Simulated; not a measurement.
System: C on a slab of content Pt.

Starting cell:
```xyz
6
Lattice="2.7705 0.0000 0.0000 0.0000 3.9181 0.0000 0.0000 0.0000 23.9262" Properties=species:S:1:pos:R:3 pbc="T T T"
Pt    1.3853    1.9590    8.5000
Pt    0.0000    0.0000    9.8853
Pt    1.3853    1.9590   11.2704
Pt    0.0000    0.0000   12.6282
Pt    1.3853    1.9590   14.1184
Pt    0.0000    0.0000   15.3046
```

Input of one of the runs behind the figure:
```
crystal:
  lattice:
    - [2.7704872837, 0.0, 0.0]
    - [0.0, 3.9180606911, 0.0]
    - [0.0, 0.0, 25.9262182094]
  atoms:
    - { symbol: Pt, position: [0.5, 0.5, 0.3278534467] }
    - { symbol: Pt, position: [0.0, 0.0, 0.3812836705] }
    - { symbol: Pt, position: [0.5, 0.5, 0.4347138944] }
    - { symbol: Pt, position: [0.0, 0.0, 0.4870824587] }
    - { symbol: Pt, position: [0.5, 0.5, 0.5445585146] }
    - { symbol: Pt, position: [0.0, 0.0, 0.5903142847] }
    - { symbol: C, position: [0.0, 0.5, 0.6219424996] }
basis:
  ecutwfc: 420
kpoints:
  mp_grid: { grid: [10, 7, 1] }
hamiltonian:
  xc: pbesol
scf:
  occupations: { method: gaussian, width: 0.1 }
output:
  forces: true
  eigenvalues: true
  write_density: true
  write_potential: true
  elf: true
  volumetric_format: npy
relax:
  adjacent_minimum: "off"
  f_tol: 0.03
  max_steps: 70
  constraints: [{ sites: [0, 1, 2] }]
efield:
  axis: 3
  dipole_correction: true
  ramp_width: 0.04
```

Command:
```bash
dft run input.yaml --threads 2 --pin off --max-ram 5120MiB --backend cpu --events-out ev --progress --plain --runs-dir out
```

How it was computed, with an electronic-structure code: adsorption at several starting sites on a slab cut from the named crystal, one adsorbate a surface cell, the lower planes held, the adsorption energy counts from the clean slab and the free, spin-polarised adsorbate, negative where bound, plane waves with PAW datasets, Γ-centred k mesh. Level: PBEsol, no spin polarisation.

```csv
setting,value
crystal formula,Pt
crystal space group number,225
Miller index h,1
Miller index k,1
Miller index l,0
top plane,Pt
bottom plane,Pt
planes,6
surface cell,"(1, 1)"
slab thickness as cut,6.93 Å
vacuum,17 Å
surface area,10.86 Å²
wave cutoff,420 eV
k mesh,10×7×1
occupations,Gaussian
smearing width,0.1 eV
boundary,dipole corrected
adsorbate,C
```

Sites are named by a rule of distances and placed in fractions of the cell vectors a and b; the slab's top layers relax too; key: 1 = top site at (0.00, 0.00); 2 = bridge site at (0.00, 0.50); 3 = hollow over site at (0.50, 0.50).

Describe the result: the adsorption energy of each starting site.

Among these starts the lowest is no. 2, at −7.273 eV; the next, no. 3, is 0.980 eV higher. In rising order: no. 2 (−7.273), no. 3 (−6.293), no. 1 (−5.777), in eV. The height over highest slab atom, in Å, is 1.714 for no. 1, −0.082 for no. 2 and 0.188 for no. 3. The dipole change, in e Å, is −0.044 for no. 1, −0.025 for no. 2 and −0.009 for no. 3.

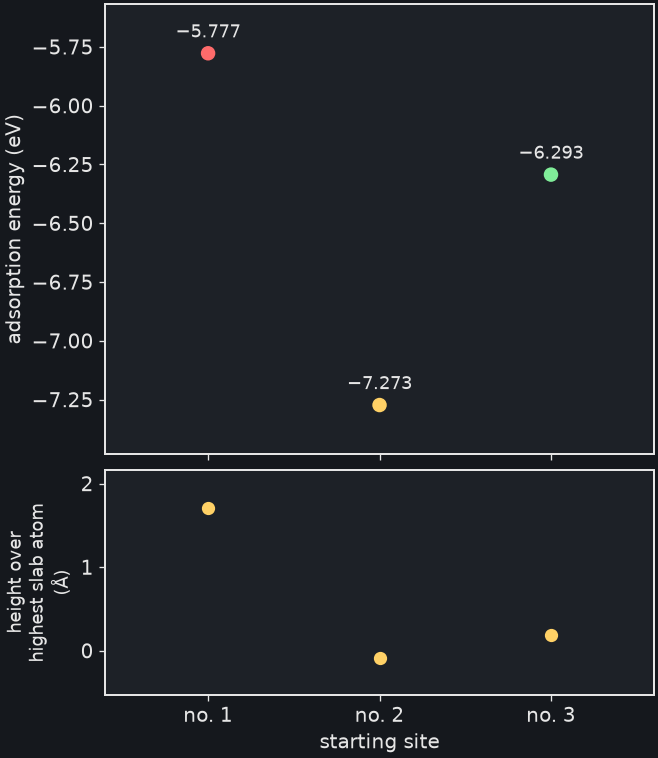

Limits of the calculation: xc potential rough in thin density.

Run times: 4 timed runs behind this (PBEsol relaxation; inputs of 6 to 7 atoms) needed 69 s to 1.7 min of wall time each, on 2 threads of Intel Xeon 6975P-C (Granite Rapids) or Intel Xeon at 2.7 GHz. The hosts were shared, so the times are rough. The program was a development build.
